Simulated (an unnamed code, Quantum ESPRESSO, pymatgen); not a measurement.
# Which functional reproduces the cell of Al2O3 (corundum)?

A determination of Al2O3 (corundum) (doi:10.1107/S1600576714003379, 2014; from the Crystallography Open Database) has the symmetry R-3c by its coordinates and, in the standard setting, a = 4.7582 Å, c = 12.9897 Å, at 298 K. The entry comes from a compilation or from a paper whose title names another subject. Of 10 other database entries left by a screen for date, conditions and known doubts (one for each paper, copies merged, outliers from papers on other subjects dropped), 10 agree within 0.3 % on the edges; their volumes differ by -0.2 to +0.5 %. An edge of 4.76026 Å at 300 K is reported in pmc:8703277. The database also has entries of this formula in Pna2_1 and C2/m, which weren't examined. The calculations give a static lattice, without the thermal and zero-point expansion that the measured cell holds, so a cell somewhat smaller than measured can be the better one. How near does each level of theory come, and at what cost?

Method: plane-wave DFT, scalar-relativistic, without spin-orbit coupling; levels PBE, LDA, PBEsol, RPBE, r2SCAN and PBE-D3(BJ), program as each step says, in the unnamed code.

**1. The structure**

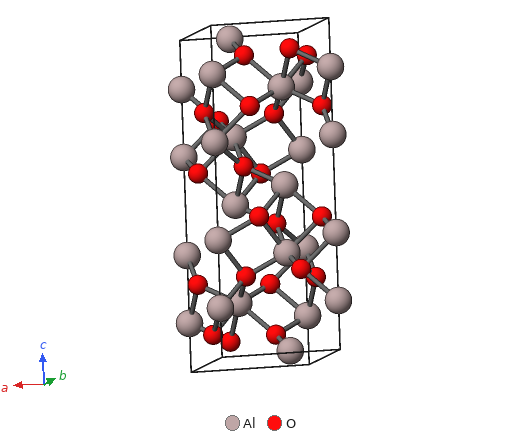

Start, viewed from a free direction; aluminium light grey, oxygen red. This picture shows the conventional cell, with its axes. Some periodic images of atoms are drawn too.

**2. PBE, the base run**

The work starts with PBE at the base settings of this series. The cutoff is 420 eV.

Input file input.yaml:

```yaml
crystal:
  lattice:
    - [2.379076, 1.373560169, 4.3299]
    - [-2.379076, 1.373560169, 4.3299]
    - [0.0, -2.747120338, 4.3299]
  atoms:
    - { symbol: Al, position: [0.35229, 0.35229, 0.35229] }
    - { symbol: Al, position: [0.14771, 0.14771, 0.14771] }
    - { symbol: Al, position: [0.64771, 0.64771, 0.64771] }
    - { symbol: Al, position: [0.85229, 0.85229, 0.85229] }
    - { symbol: O, position: [0.55621, 0.94379, 0.25] }
    - { symbol: O, position: [0.25, 0.55621, 0.94379] }
    - { symbol: O, position: [0.94379, 0.25, 0.55621] }
    - { symbol: O, position: [0.44379, 0.05621, 0.75] }
    - { symbol: O, position: [0.75, 0.44379, 0.05621] }
    - { symbol: O, position: [0.05621, 0.75, 0.44379] }
kpoints:
  mp_grid: { grid: [7, 7, 7] }
scf:
  occupations: { method: fermi_dirac, width: 0.05 }
hamiltonian:
  xc: pbe
  pseudopotentials: { kind: paw, paw: { folder: soft_1 } }
relax:
  f_tol: 0.01
  max_steps: 60
  cell: { stress_tol: 0.02 }
output:
  forces: true
  stress: true
  write_density: true
  write_potential: true
  elf: true
  volumetric_format: npy
```

On the command line:

```
$ dft run input.yaml --threads 8 --pin off --max-ram 16384MiB --backend cpu --events-out ev --progress --plain --runs-dir out
```

Numbers of over 12 decimals in the logs are rounded to 6 here.

What it wrote:

```text
Engine: dft, aarch64-unknown-linux-gnu
Pseudopotentials: kind: paw
Pseudopotential: Al, paw, valence charge 3, recommended cutoff 420 eV (normal), soft_1/Al.paw
Pseudopotential: O, paw, valence charge 6, recommended cutoff 420 eV (normal), soft_1/O.paw
Functional definition: PBE
  parameter kappa = 0.804
  parameter beta = 0.066725
  exchange = pbe_x(kappa = kappa, mu = beta*pi^2/3)
  correlation = pbe_c(beta = beta)
Crystal: 10 atoms, lattice volume = 84.896 Å³
Basis set: ecut = 420 eV, 1653 PW (Γ), exchange–correlation on 72×72×72 points (8 copies of the dense FFT grid, shifted against one another)
Bands: 34, of which v1, the nominal top of the filled ones, is band 24 counted from 1 (23 counted from 0)
Symmetry: 12 space group operations
Space group: R-3c (ITA 167), of the structure as read, at distance tolerance 4.4e-5 Å
k-points: 44 of 343
Non-local potential: Al, projectors of the file, l = 0: 2, l = 1: 2, l = 2: 1
Non-local potential: O, projectors of the file, l = 0: 2, l = 1: 2, l = 2: 1
PAW form: soft (Blöchl's): semilocal exchange-correlation on the pseudo side does not see the compensation charge
PAW one-centre angular grid: Al, 110 points (default); XC on 64 Gauss nodes
PAW one-centre angular grid: O, 110 points (default); XC on 64 Gauss nodes
Initial density: superposition of atomic densities (chi_scale 0.1, normalization cell, long waves kept (reshape's long-wave potential 0.00 eV rms))
Initial wavefunctions: pseudopotential atomic-orbital guess
Functional: x = pbe(κ = 0.804, μ = 0.219515), c = pbe(β = 0.066725)
SCF iter   1: F=—  HF=-5573.290818 eV  |F-HF|=—  |Δ(HF+E_count)|=         —  Δρ=1.32e-1  dr2=1.38e1  ethr=3.10e-3  ⟨swp⟩=7.0  Hψ=7286  notcnv=0  defer=13
preconditioner: auto → Resta (q_TF=auto, 2.481 Å⁻¹)  ε∞=3.3  [insulator: Δε(μ)=7.242 eV  Ē_g=18.515 eV  σ=0.050 eV  W_gap=1.00  n_scr=20 (ndim 8)  ℏωp=27.9 eV  f_vac=0.000  D(μ)=0.00/eV (n_scr^D=0)  ε∞_Penn≈3.3]
SCF iter   2: F=—  HF=-5569.690642 eV  |F-HF|=—  |Δ(HF+E_count)|=    3.60e0  Δρ=4.29e-2  dr2=7.74e-1  ethr=3.10e-3  ⟨swp⟩=3.0  Hψ=3394  notcnv=0  defer=170
SCF iter   3: F=—  HF=-5569.595263 eV  |F-HF|=—  |Δ(HF+E_count)|=   9.54e-2  Δρ=2.22e-2  dr2=2.33e-1  ethr=1.61e-3  ⟨swp⟩=1.6  Hψ=1398  notcnv=0  defer=170
SCF iter   4: F=—  HF=-5569.593354 eV  |F-HF|=—  |Δ(HF+E_count)|=   1.91e-3  Δρ=1.48e-3  dr2=9.70e-4  ethr=4.85e-4  ⟨swp⟩=3.0  Hψ=2643  notcnv=0  defer=170
SCF iter   5: F=—  HF=-5569.594819 eV  |F-HF|=—  |Δ(HF+E_count)|=   1.46e-3  Δρ=2.01e-4  dr2=4.07e-5  ethr=2.02e-6  ⟨swp⟩=2.1  Hψ=2417  notcnv=0  defer=170
SCF iter   6: F=—  HF=-5569.594867 eV  |F-HF|=—  |Δ(HF+E_count)|=   4.81e-5  Δρ=4.92e-5  dr2=2.28e-6  ethr=8.48e-8  ⟨swp⟩=2.0  Hψ=2487  notcnv=0  defer=170
SCF iter   7: F=-5569.594869 eV  HF=-5569.594869 eV  |F-HF|=1.81e-8  |Δ(HF+E_count)|=   2.22e-6  Δρ=5.64e-6  dr2=1.80e-8  ethr=2.08e-10  ⟨swp⟩=6.1  Hψ=8934  notcnv=0
SCF 1 converged in 7 iterations: F = -5569.594869 eV  dr2 = 1.80e-8
  greatest PAW one-centre occupation: 0.858 electrons in one spin orbital (limit 2), on the O atom at site 9 (counted from 0), in its partial waves of l = 0
relax step   1: F+E_penalty+E_count = -5569.59486888 eV  Δ(F+E_penalty+E_count) = +0.000e0 eV  max|allowed force component| = 5.643e-2 eV/Å  Δτ_max = 0.0000 Å  P = +7.628 GPa  Ω = 84.896 Å³  (7 SCF iters, dr2 threshold 1.00e-7 eV, accepted)
[... from here on, the SCF cycles and remarks between the steps are left out ...]
relax step   2: F+E_penalty+E_count = -5569.63282076 eV  Δ(F+E_penalty+E_count) = -3.795e-2 eV  max|allowed force component| = 2.007e-2 eV/Å  Δτ_max = 0.0026 Å  P = +4.173 GPa  Ω = 86.018 Å³  energy of the carried Pulay correction = -3.458e-3 eV  (5 SCF iters, dr2 threshold 1.00e-6 eV, accepted)
relax step   3: F+E_penalty+E_count = -5569.64754257 eV  Δ(F+E_penalty+E_count) = -1.472e-2 eV  max|allowed force component| = 1.264e-2 eV/Å  Δτ_max = 0.0014 Å  P = +0.187 GPa  Ω = 87.413 Å³  energy of the carried Pulay correction = -7.694e-3 eV  (5 SCF iters, dr2 threshold 1.00e-6 eV, accepted)
relax step   4: F+E_penalty+E_count = -5569.64741180 eV  Δ(F+E_penalty+E_count) = +1.308e-4 eV  max|allowed force component| = 7.208e-3 eV/Å  Δτ_max = 0.0005 Å  P = +0.008 GPa  Ω = 87.480 Å³  energy of the carried Pulay correction = -7.895e-3 eV  (4 SCF iters, dr2 threshold 1.05e-7 eV, accepted)
relax step   5: F+E_penalty+E_count = -5569.64740306 eV  Δ(F+E_penalty+E_count) = +8.741e-6 eV  max|allowed force component| = 1.679e-3 eV/Å  Δτ_max = 0.0005 Å  P = -0.001 GPa  Ω = 87.484 Å³  energy of the carried Pulay correction = -7.908e-3 eV  (4 SCF iters, dr2 threshold 1.31e-9 eV, accepted)
relax step   6: F+E_penalty+E_count = -5569.64740877 eV  Δ(F+E_penalty+E_count) = -5.705e-6 eV  max|allowed force component| = 7.787e-5 eV/Å  Δτ_max = 0.0001 Å  P = +0.000 GPa  Ω = 87.483 Å³  energy of the carried Pulay correction = -7.904e-3 eV  (3 SCF iters, dr2 threshold 5.03e-9 eV, accepted)
relax step   7: F+E_penalty+E_count = -5569.65712292 eV  Δ(F+E_penalty+E_count) = -9.714e-3 eV  max|allowed force component| = 1.409e-4 eV/Å  Δτ_max = 0.0000 Å  P = +0.218 GPa  Ω = 87.483 Å³  stress off target by 2.20e-1 GPa  SCF on the basis re-selected at this cell (its energy is not comparable with the rows above)  (6 SCF iters)
relax step   8: F+E_penalty+E_count = -5569.65693886 eV  Δ(F+E_penalty+E_count) = +1.841e-4 eV  max|allowed force component| = 3.886e-5 eV/Å  Δτ_max = 0.0000 Å  P = +0.006 GPa  Ω = 87.563 Å³  energy of the carried Pulay correction = -2.397e-4 eV  (4 SCF iters, dr2 threshold 1.21e-7 eV, accepted)
relax step   9: F+E_penalty+E_count = -5569.65721420 eV  Δ(F+E_penalty+E_count) = -2.753e-4 eV  max|allowed force component| = 2.917e-5 eV/Å  Δτ_max = 0.0000 Å  P = +0.009 GPa  Ω = 87.563 Å³  stress off target by 8.69e-3 GPa  SCF on the basis re-selected at this cell (its energy is not comparable with the rows above)  (5 SCF iters)
basis re-selected at this cell: Δ(F+E_penalty+E_count) = -2.753e-4 eV, ΔP = +0.003 GPa vs the last step (what re-selecting the basis moved, of the pressure what is left beyond the Pulay correction that the steps carried, after the strain that the cell walked since its last selection, with what the two solves' SCF thresholds leave and, on support functions, any second-order correction that the steps lacked; it is no m [...]
SCF converged after 5 iterations
Free energy (F): -5569.657214 eV
Harris-Foulkes:  -5569.657214 eV  (|F-HF|=1.82e-12)
Internal energy: -5569.657214 eV  (E = F + TS)
E sigma→0 (E₀):  -5569.657214 eV
Fermi energy:    10.337631 eV
--- Per-component energies (eV) ---
  E_band       = 51.364643
  E_kinetic    = 1136.527213
  E_local      = -1991.129676  (includes V_loc(G=0)·N_el)
  E_nonlocal   = 350.109871
  E_hartree    = 756.592922
  E_xc         = -590.893650
  E_vxc        = -679.340489  (∫ρ·V_xc dr)
  E_paw        = -2857.085490  (= ΣΔE_a)
  E_vpaw       = -277.992921  (= ΣTr[D̂ρ^β])
  E_aug_tail   = 0.004746  (compensation charges beyond the density's cutoff)
  E_ewald      = -2373.783149
  E_smearing   = -0.000000  (= −TS)
  E_closure    = 0.000000  (closes the sum)
  Σ components = -5569.657214   (vs F -5569.657214, Δ=0.00e0)
--- Forces (eV/Å), atoms counted from 1 ---
  atom   1  Al     0.00000000    -0.00000000     0.00001077
  atom   2  Al     0.00000000    -0.00000000    -0.00001077
  atom   3  Al    -0.00000000     0.00000000    -0.00001077
  atom   4  Al    -0.00000000     0.00000000     0.00001077
  atom   5  O     -0.00002917    -0.00000000    -0.00000000
  atom   6  O      0.00001459    -0.00002526    -0.00000000
  atom   7  O      0.00001459     0.00002526    -0.00000000
  atom   8  O      0.00002917     0.00000000     0.00000000
  atom   9  O     -0.00001459     0.00002526     0.00000000
  atom  10  O     -0.00001459    -0.00002526     0.00000000
  max |Σ_I F_I| component: 2.31e-18 eV/Å
--- Stress (GPa, compression-positive) ---
        0.008687      -0.000000      -0.000000
       -0.000000       0.008687       0.000000
       -0.000000       0.000000       0.008191
  P = ⅓ Tr σ = 0.0085 GPa (0.085 kbar)
--- Band table (eV; the first three rows and the last of 44) ---
  k-point 0: bands = [... 20 lower, 6.8666, 7.2956, 7.2956, 7.3266, 13.1860, 16.2616, 17.7282, 18.6246, ... 6 higher]
  k-point 1: bands = [... 20 lower, 6.7138, 7.0399, 7.2723, 7.2953, 13.6673, 16.6334, 17.4041, 18.3856, ... 6 higher]
  k-point 2: bands = [... 20 lower, 6.5747, 6.8680, 7.1607, 7.1983, 14.7397, 16.9873, 17.3376, 17.7368, ... 6 higher]
  k-point 43: bands = [... 20 lower, 6.7585, 6.7601, 6.8900, 6.9379, 15.8710, 16.1014, 18.0412, 18.1974, ... 6 higher]
--- Relaxed structure (7 steps of the walk, 7 accepted, 2 SCFs on fresh bases) ---
  F+E_penalty+E_count = -5569.65721420 eV   max|allowed force component| = 2.917e-5 eV/Å   (the final SCF, on the basis selected at the relaxed cell)
  cell:  # Å, volume = 87.5627 Å³
    - [2.403994, 1.387946, 4.373829]
    - [-2.403994, 1.387946, 4.373829]
    - [0, -2.775893, 4.373829]
  atoms:
    - { symbol: Al, position: [0.352127, 0.352127, 0.352127] }
    - { symbol: Al, position: [0.147873, 0.147873, 0.147873] }
    - { symbol: Al, position: [0.647873, 0.647873, 0.647873] }
    - { symbol: Al, position: [0.852127, 0.852127, 0.852127] }
    - { symbol: O, position: [0.556157, 0.943843, 0.250000] }
    - { symbol: O, position: [0.250000, 0.556157, 0.943843] }
    - { symbol: O, position: [0.943843, 0.250000, 0.556157] }
    - { symbol: O, position: [0.443843, 0.056157, 0.750000] }
    - { symbol: O, position: [0.75, 0.443843, 0.056157] }
    - { symbol: O, position: [0.056157, 0.750000, 0.443843] }
```

Wall time 9 s (8 threads of Arm Neoverse V1, shared host); peak memory 0.53 GiB.

Step by step:

```csv
step,energy less that of the first step (eV),largest force component (eV/Å),pressure (GPa),volume (Å³)
1,0.0000,0.0564,7.63,84.90
2,-0.0380,0.0201,4.17,86.02
3,-0.0527,0.0126,0.19,87.41
4,-0.0525,0.0072,0.01,87.48
5,-0.0525,0.0017,0.00,87.48
6,-0.0525,0.0001,0.00,87.48
7*,-0.0623,0.0001,0.22,87.48
8,-0.0621,0.0000,0.01,87.56
9*,-0.0623,0.0000,0.01,87.56
```

Relaxation steps marked * repeat the geometry before them on a plane-wave basis chosen anew for their cell, so energy and pressure can jump there.

Forces are held to the 12 operations that the run works with; a distortion that breaks them can't arise in this run.

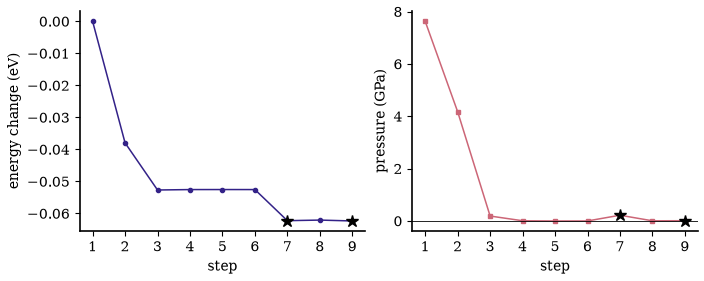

Energy and pressure along the relaxation. Stars mark steps on a basis chosen anew.

```csv
"conventional cell, symmetrised",before,after,change
a (Å),4.758,4.808,+1.0 %
b (Å),4.758,4.808,+1.0 %
c (Å),12.990,13.121,+1.0 %
volume (Å³/atom),8.49,8.76,+3.1 %
```

Final coordinates:

```xyz
10
Lattice="2.4040 1.3879 4.3738 -2.4040 1.3879 4.3738 0.0000 -2.7759 4.3738" Properties=species:S:1:pos:R:3 pbc="T T T"
Al    0.0000    0.0000    4.6204
Al    0.0000    0.0000    1.9403
Al    0.0000    0.0000    8.5011
Al    0.0000    0.0000   11.1812
O    -0.9320    1.3879    7.6542
O    -0.7360   -1.5011    7.6542
O     1.6680    0.1132    7.6542
O     0.9320   -1.3879    5.4673
O     0.7360    1.5011    5.4673
O    -1.6680   -0.1132    5.4673
```

Conventional cell: a = 4.8080 Å (+1.05 %), c = 13.1215 Å (+1.01 %); volume 8.756 Å³ an atom.

PBE: volume error +3.1 %.

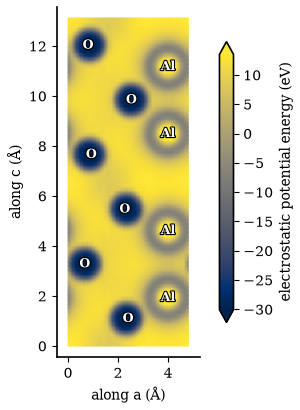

Electrostatic potential energy in the ac plane of the conventional cell at fractional y = 0.000, with atoms of Al and O within 0.2 Å of it. With pseudopotentials it is smooth inside the atoms' cores, unlike the true potential. The map starts off the cell's origin, so that atoms lie inside it.

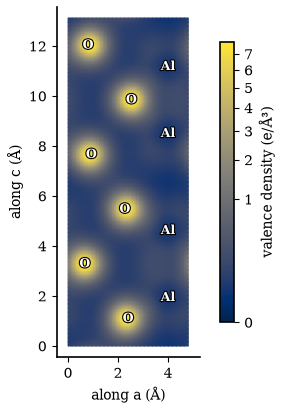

Valence density in the ac plane of the conventional cell at fractional y = 0.000, with atoms of Al and O within 0.2 Å of it. It is the smooth field of the valence electrons, not physical close to the nuclei. The map starts off the cell's origin, so that atoms lie inside it. The colour scale is stretched toward low values.

**3. LDA**

LDA binds too strongly as a rule, so it should give a small cell.

Changes to input.yaml since step 2:

```diff
@@ -21,4 +21,4 @@
 hamiltonian:
-  xc: pbe
-  pseudopotentials: { kind: paw, paw: { folder: soft_1 } }
+  xc: lda
+  pseudopotentials: { kind: paw, paw: { folder: soft_1 }, xc_functional: pbe }
 relax:
@@ -30,5 +30 @@
   stress: true
-  write_density: true
-  write_potential: true
-  elf: true
-  volumetric_format: npy
```

What it wrote:

```text
[...]
Crystal: 10 atoms, lattice volume = 84.896 Å³
Basis set: ecut = 420 eV, 1653 PW (Γ)
Bands: 34, of which v1, the nominal top of the filled ones, is band 24 counted from 1 (23 counted from 0)
Symmetry: 12 space group operations
[...]
k-points: 44 of 343
[...]
- { symbol: Al, position: [0.648020, 0.648020, 0.648020] }
    - { symbol: Al, position: [0.851980, 0.851980, 0.851980] }
    - { symbol: O, position: [0.555846, 0.944154, 0.250000] }
    - { symbol: O, position: [0.250000, 0.555846, 0.944154] }
    - { symbol: O, position: [0.944154, 0.250000, 0.555846] }
    - { symbol: O, position: [0.444154, 0.055846, 0.75] }
    - { symbol: O, position: [0.75, 0.444154, 0.055846] }
    - { symbol: O, position: [0.055846, 0.750000, 0.444154] }
[key lines of the parts left out:]
SCF converged after 4 iterations
Free energy (F): -5399.891747 eV
Fermi energy:    10.922904 eV
P = ⅓ Tr σ = -0.0035 GPa (-0.035 kbar)
```

Elapsed: 6.5 s, on 8 threads; peak memory 0.49 GiB; 46 s of CPU time.

The PAW files were generated with PBE; the program regenerates their frozen core and local potential for this functional.

Conventional cell: a = 4.7287 Å (-0.62 %), c = 12.8901 Å (-0.77 %); volume 8.320 Å³ an atom.

LDA: volume error -2.0 %, against +3.1 % for PBE; the edges move by 1.76 % at most.

**4. PBEsol**

PBEsol weakens the gradient correction of PBE to suit densely packed solids, so it should fall between LDA and PBE.

Changes to input.yaml since step 3:

```diff
@@ -21,3 +21,3 @@
 hamiltonian:
-  xc: lda
+  xc: pbesol
   pseudopotentials: { kind: paw, paw: { folder: soft_1 }, xc_functional: pbe }
```

What it wrote:

```text
[...]
Crystal: 10 atoms, lattice volume = 84.896 Å³
Basis set: ecut = 420 eV, 1653 PW (Γ), exchange–correlation on 72×72×72 points (8 copies of the dense FFT grid, shifted against one another)
Bands: 34, of which v1, the nominal top of the filled ones, is band 24 counted from 1 (23 counted from 0)
Symmetry: 12 space group operations
[...]
k-points: 44 of 343
[...]
- { symbol: Al, position: [0.647953, 0.647953, 0.647953] }
    - { symbol: Al, position: [0.852047, 0.852047, 0.852047] }
    - { symbol: O, position: [0.555832, 0.944168, 0.250000] }
    - { symbol: O, position: [0.25, 0.555832, 0.944168] }
    - { symbol: O, position: [0.944168, 0.250000, 0.555832] }
    - { symbol: O, position: [0.444168, 0.055832, 0.750000] }
    - { symbol: O, position: [0.75, 0.444168, 0.055832] }
    - { symbol: O, position: [0.055832, 0.750000, 0.444168] }
[key lines of the parts left out:]
SCF converged after 4 iterations
Free energy (F): -5478.895593 eV
Fermi energy:    10.601785 eV
P = ⅓ Tr σ = 0.0014 GPa (0.014 kbar)
```

Wall time 7.5 s (8 threads); peak memory 0.52 GiB; 53 s of CPU time.

Conventional cell: a = 4.7733 Å (+0.32 %), c = 13.0128 Å (+0.18 %); volume 8.559 Å³ an atom.

PBEsol: volume error +0.8 %, against +3.1 % for PBE; the edges move by 0.83 % at most.

**5. RPBE**

RPBE strengthens the exchange enhancement, which loosens bonds further than PBE does.

Changes to input.yaml since step 4:

```diff
@@ -21,4 +21,4 @@
 hamiltonian:
-  xc: pbesol
-  pseudopotentials: { kind: paw, paw: { folder: soft_1 }, xc_functional: pbe }
+  xc: rpbe
+  pseudopotentials: { kind: paw, paw: { folder: soft_1 } }
 relax:
```

What it wrote:

```text
[...]
Crystal: 10 atoms, lattice volume = 84.896 Å³
Basis set: ecut = 420 eV, 1653 PW (Γ), exchange–correlation on 72×72×72 points (8 copies of the dense FFT grid, shifted against one another)
Bands: 34, of which v1, the nominal top of the filled ones, is band 24 counted from 1 (23 counted from 0)
Symmetry: 12 space group operations
[...]
k-points: 44 of 343
[...]
- { symbol: Al, position: [0.647922, 0.647922, 0.647922] }
    - { symbol: Al, position: [0.852078, 0.852078, 0.852078] }
    - { symbol: O, position: [0.556271, 0.943729, 0.250000] }
    - { symbol: O, position: [0.250000, 0.556271, 0.943729] }
    - { symbol: O, position: [0.943729, 0.250000, 0.556271] }
    - { symbol: O, position: [0.443729, 0.056271, 0.75] }
    - { symbol: O, position: [0.750000, 0.443729, 0.056271] }
    - { symbol: O, position: [0.056271, 0.75, 0.443729] }
[key lines of the parts left out:]
SCF converged after 6 iterations
Free energy (F): -5591.273320 eV
Fermi energy:    10.135864 eV
P = ⅓ Tr σ = 0.0147 GPa (0.147 kbar)
```

Wall time 7.3 s (8 threads); peak memory 0.52 GiB; 51 s of CPU time.

Conventional cell: a = 4.8416 Å (+1.75 %), c = 13.2238 Å (+1.80 %); volume 8.948 Å³ an atom.

RPBE: volume error +5.4 %, against +3.1 % for PBE; the edges move by 0.78 % at most.

(Continued in part 2 of 2.)

[Logs are printed without paths, hosts, clocks, repeated set-up lines and the standing remarks that a program may print on its own settings, such as how far it seeks lower states.]

[Hosts, paths, dates, database ids (printed as entryN), source tags and the programs' standing remarks are cut or masked in the printed files.]

[Quantum ESPRESSO's closing line is left out.]

[This study's Quantum ESPRESSO runs used version 7.5.]
